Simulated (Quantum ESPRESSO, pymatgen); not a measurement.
# Which functional gets the lattice constants of Ta₃Sb right?

Ta₃Sb, cubic, space group Pm3̄n (No. 223), with a = 5.265 Å, as measured (Zeitschrift fuer Physik 230, 443 (1970)). The cell and the atoms were relaxed at zero pressure with six functionals in Quantum ESPRESSO.

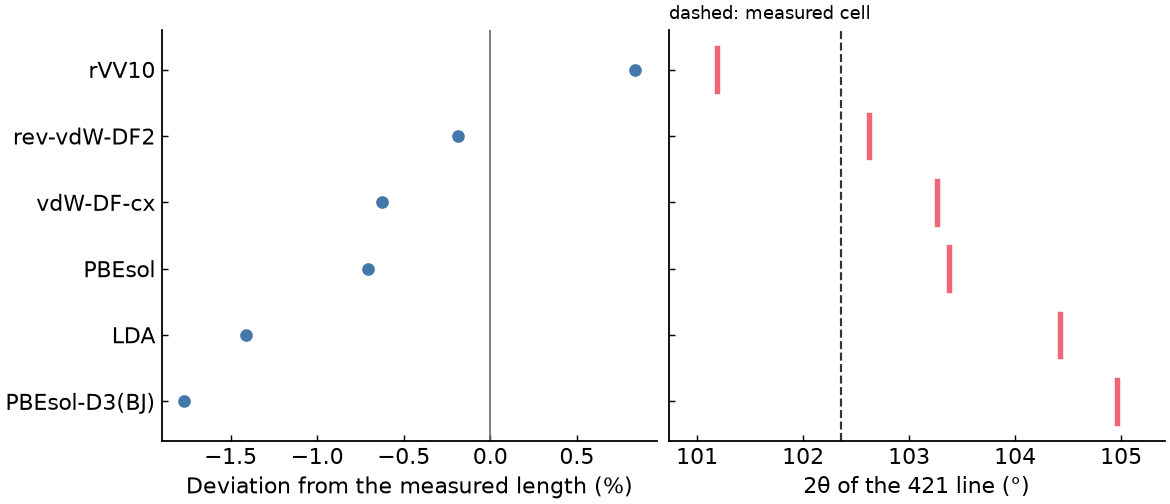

rev-vdW-DF2 comes closest to the measured volume (−0.6 %); PBEsol-D3(BJ) gives the smallest cell (−5.2 %) and rVV10 the largest (+2.5 %). The dispersion correction in PBEsol-D3(BJ) makes the cell's volume 3.2 % smaller than with PBEsol alone. In a powder pattern that matters: with Co Kα radiation (1.7903 Å) the (421) line stands at 102.36° for the measured cell and between 101.19° and 104.96° for the computed ones, a smaller cell giving the larger angle. The computed cells leave out thermal expansion and zero-point motion, which usually make a real cell slightly larger; the temperature of the measurement isn't recorded.

| functional | a (Å) | volume (%) |
| --- | --- | --- |
| measured | 5.265 |  |
| PBEsol-D3(BJ) | 5.172 | −5.2 |
| LDA | 5.191 | −4.2 |
| PBEsol | 5.228 | −2.1 |
| vdW-DF-cx | 5.232 | −1.9 |
| rev-vdW-DF2 | 5.255 | −0.6 |
| rVV10 | 5.309 | +2.5 |

Measured cost of the runs behind these results (Ta3Sb), on shared hosts:

| program | run | level | atoms | k-mesh | cutoff | hardware | wall time |
| --- | --- | --- | --- | --- | --- | --- | --- |
| pymatgen | X-ray powder pattern | – | – | – | – | 8 threads of Arm Neoverse V1 | 3.1 s |
| Quantum ESPRESSO's pw.x | cell relaxation | PBEsol | 8 | 6×6×6 | 544.2 eV | 8 MPI ranks of Arm Neoverse V1 | 88 s |
| Quantum ESPRESSO's pw.x | cell relaxation | LDA | 8 | 6×6×6 | 544.2 eV | 8 MPI ranks of Arm Neoverse V1 | 97 s |
| Quantum ESPRESSO's pw.x | cell relaxation | PBEsol-D3(BJ) | 8 | 6×6×6 | 544.2 eV | 8 MPI ranks of Arm Neoverse V1 | 96 s |
| Quantum ESPRESSO's pw.x | cell relaxation | vdW-DF-cx | 8 | 6×6×6 | 544.2 eV | 8 MPI ranks of Arm Neoverse V1 | 1.9 min |
| Quantum ESPRESSO's pw.x | cell relaxation | rVV10 | 8 | 6×6×6 | 544.2 eV | 8 MPI ranks of Arm Neoverse V1 | 1.8 min |
| Quantum ESPRESSO's pw.x | cell relaxation | rev-vdW-DF2 | 8 | 6×6×6 | 544.2 eV | 8 MPI ranks of Arm Neoverse V1 | 1.9 min |

[This study's Quantum ESPRESSO runs used version 7.5.]
